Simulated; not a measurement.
## Run report: H2O, geometry relaxation

- system: H2O
- method: RKS PBE0-D4/def2-TZVP

Figures and captions count atoms from 1; the log counts them from 0 in places.

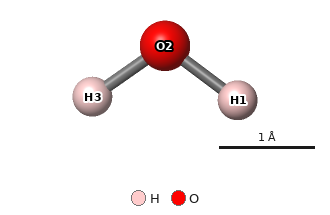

Fig. 1: The structure as given in the input (ball-and-stick view, seen at a tilt; atoms are numbered from 1 in the order of the input).

**The input**
```yaml
crystal:
  periodic: [false, false, false]
  atoms:
    - {symbol: H, position_ang: [-0.325358, 2.383637, -0.695854]}
    - {symbol: O, position_ang: [-0.501088, 1.471868, -0.941414]}
    - {symbol: H, position_ang: [-0.918497, 1.455899, -1.806350]}
basis:
  gaussian: {orbitals: def2-TZVP}
hamiltonian: {xc: pbe0, dispersion: d4}
relax: {f_tol: 0.005, max_steps: 200}
```

Run on 4 threads of Intel Xeon @ 2.90GHz, 31 GiB of memory available, shared host.

Run as:
```bash
dft run in.yaml --threads 4 --pin off --events-out ev --progress --plain --max-ram 9574MiB
```

**Log**
```
Functional definition: PBE0
  name "PBE0"
  cite "Adamo & Barone, J. Chem. Phys. 110, 6158 (1999) doi:10.1063/1.478522"
  cite "Perdew, Burke & Ernzerhof, Phys. Rev. Lett. 77, 3865 (1996) doi:10.1103/PhysRevLett.77.3865"
  parent pbe
  parameter a = 0.25
  parameter kappa = 0.804
  parameter beta = 0.06672455060314922
  exchange = (1 - a)*pbe_x(kappa = kappa, mu = beta*pi^2/3) + a*exact_x
  correlation = pbe_c(beta = beta)
239 factors; their error is unknown
mean field evaluation 1: about -2074.3896 eV, gradient 5.0e1 eV
mean field evaluation 2: about -2069.5913 eV, gradient 7.3e1 eV
mean field evaluation 4: about -2078.3192 eV, gradient 1.7e-1 eV
mean field evaluation 8: about -2078.3229 eV, gradient 2.5e-1 eV
mean field -2078.32300028 eV, -76.3769615222 hartree, gradient 1.3e-5 eV, S^2 0.000000; 0 other end points of the search recorded, 0 dependent functions left out
the calculation of the forces begins
reference -2078.32301413 eV, -76.3769620314 hartree; 5, 5 occupied and 38, 38 virtual orbitals, 239 factors
relax step   1: F+E_penalty+E_count = -2078.32723679 eV  Δ(F+E_penalty+E_count) = +0.000e0 eV  max|allowed force component| = 2.996e-1 eV/Å  Δτ_max = 0.0000 Å  (23 SCF iters, accepted)
these checks for a lower state are left out or cut short: starts, cluster_reference, orbital_swaps, neighbouring_geometries, increment
239 factors; their error is unknown
mean field evaluation 16: about -2078.3252 eV, gradient 7.0e-1 eV
mean field -2078.32982897 eV, -76.3772124719 hartree, gradient 1.2e-5 eV, S^2 0.000000; 0 other end points of the search recorded, 0 dependent functions left out
the calculation of the forces begins
reference -2078.32984284 eV, -76.3772129819 hartree; 5, 5 occupied and 38, 38 virtual orbitals, 239 factors
relax step   2: F+E_penalty+E_count = -2078.33406794 eV  Δ(F+E_penalty+E_count) = -6.831e-3 eV  max|allowed force component| = 2.226e-1 eV/Å  Δτ_max = 0.0104 Å  (26 SCF iters, accepted)
these checks for a lower state are left out or cut short: starts, cluster_reference, orbital_swaps, neighbouring_geometries, increment
239 factors; their error is unknown
mean field -2078.33307562 eV, -76.3773317841 hartree, gradient 1.2e-5 eV, S^2 0.000000; 0 other end points of the search recorded, 0 dependent functions left out
the calculation of the forces begins
reference -2078.33308962 eV, -76.3773322989 hartree; 5, 5 occupied and 38, 38 virtual orbitals, 239 factors
relax step   3: F+E_penalty+E_count = -2078.33733188 eV  Δ(F+E_penalty+E_count) = -3.264e-3 eV  max|allowed force component| = 6.494e-3 eV/Å  Δτ_max = 0.0118 Å  (26 SCF iters, accepted)
these checks for a lower state are left out or cut short: starts, cluster_reference, orbital_swaps, neighbouring_geometries, increment
239 factors; their error is unknown
mean field evaluation 32: about -2078.3294 eV, gradient 2.5e-1 eV
mean field -2078.33307683 eV, -76.3773318286 hartree, gradient 1.2e-5 eV, S^2 0.000000; 0 other end points of the search recorded, 0 dependent functions left out
the calculation of the forces begins
reference -2078.33309083 eV, -76.3773323433 hartree; 5, 5 occupied and 38, 38 virtual orbitals, 239 factors
relax step   4: F+E_penalty+E_count = -2078.33733263 eV  Δ(F+E_penalty+E_count) = -7.483e-7 eV  max|allowed force component| = 3.064e-4 eV/Å  Δτ_max = 0.0001 Å  (27 SCF iters, accepted)
```

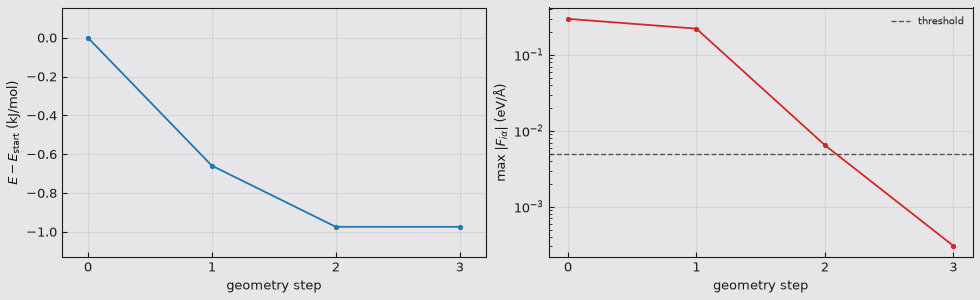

Fig. 2: Progress of the relaxation, step by step (the first geometry is step 0 here and step 1 in the log).

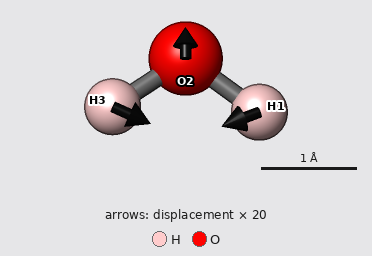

Fig. 3: The starting structure with the displacements as black arrows, magnified 20 times (ball-and-stick view, seen at a tilt). The two geometries are laid on each other by the best rigid fit. The largest moves after the best rigid fit, 0.022 Å, are those of H1 and H3. Largest moves by element: H 0.022 Å, O 0.017 Å. Among the angles that change: H1–O2–H3 109.0° → 105.1°. The energy falls by 0.97 kJ/mol in 3 geometry steps. The largest force component goes from 0.3 to 0.00031 eV/Å. (Atoms are counted from 1 in the order of the input.)

```
239 factors; their error is unknown
mean field -2078.33307683 eV, -76.3773318286 hartree, gradient 1.2e-5 eV, S^2 0.000000; 1 other end points of the search recorded, 0 dependent functions left out
the calculation of the forces begins
reference -2078.33309083 eV, -76.3773323433 hartree; 5, 5 occupied and 38, 38 virtual orbitals, 239 factors
Total energy: -2078.33734664 eV, -76.3774887412 hartree
Atom 0 at    -0.334965     2.378517    -0.715138 Å, force     0.000065     0.000306     0.000095 eV/Å
Atom 1 at    -0.497339     1.457935    -0.931801 Å, force     0.000084    -0.000288     0.000212 eV/Å
Atom 2 at    -0.912640     1.474952    -1.796680 Å, force    -0.000149    -0.000018    -0.000306 eV/Å
Dipole moment:    -0.093262     0.345721    -0.239016 e Å
```

**Trajectory as extended XYZ (Å, eV, eV/Å), 4 frames, from step=1 to step=4**
```
3
Properties=species:S:1:pos:R:3:forces:R:3 step=1 energy=-2078.32724
H    -0.3254    2.3836   -0.6959   -0.1460  -0.0533  -0.2963
O    -0.5011    1.4719   -0.9414    0.0653  -0.2463   0.1678
H    -0.9185    1.4559   -1.8063    0.0807   0.2996   0.1285
3
Properties=species:S:1:pos:R:3:forces:R:3 step=2 energy=-2078.33407
H    -0.3298    2.3804   -0.7047   -0.0672   0.0532  -0.1465
O    -0.4997    1.4665   -0.9377    0.0598  -0.2226   0.1534
H    -0.9155    1.4644   -1.8012    0.0074   0.1694  -0.0069
3
Properties=species:S:1:pos:R:3:forces:R:3 step=3 energy=-2078.33733
H    -0.3350    2.3786   -0.7152   -0.0004  -0.0053  -0.0002
O    -0.4973    1.4578   -0.9317   -0.0018   0.0065  -0.0046
H    -0.9127    1.4750   -1.7967    0.0022  -0.0012   0.0048
3
Properties=species:S:1:pos:R:3:forces:R:3 step=4 energy=-2078.33733
H    -0.3350    2.3785   -0.7151    0.0001   0.0003   0.0001
O    -0.4973    1.4579   -0.9318    0.0001  -0.0003   0.0002
H    -0.9126    1.4750   -1.7967   -0.0001   0.0000  -0.0003
```

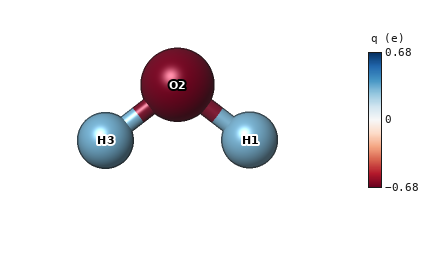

Fig. 4: Mulliken charges, as the colour of each atom (ball-and-stick view, seen on its broad side; atoms are numbered from 1 in the order of the input; Mulliken charges depend strongly on the basis). By element: H +0.32 and O −0.65 e.

**Summary**

```csv
quantity,value
outcome,converged
total energy,−2078.3373 eV
mean-field energy,−2078.3331 eV
dispersion energy,−0.0043 eV
SCF solution under orbital rotations,stable
largest force (length of the vector) at the end,under 0.001 eV/Å
dipole moment,2.07 D
wall time,0.6 s (CPU time 1.6 s)
peak memory,0.48 GiB
```
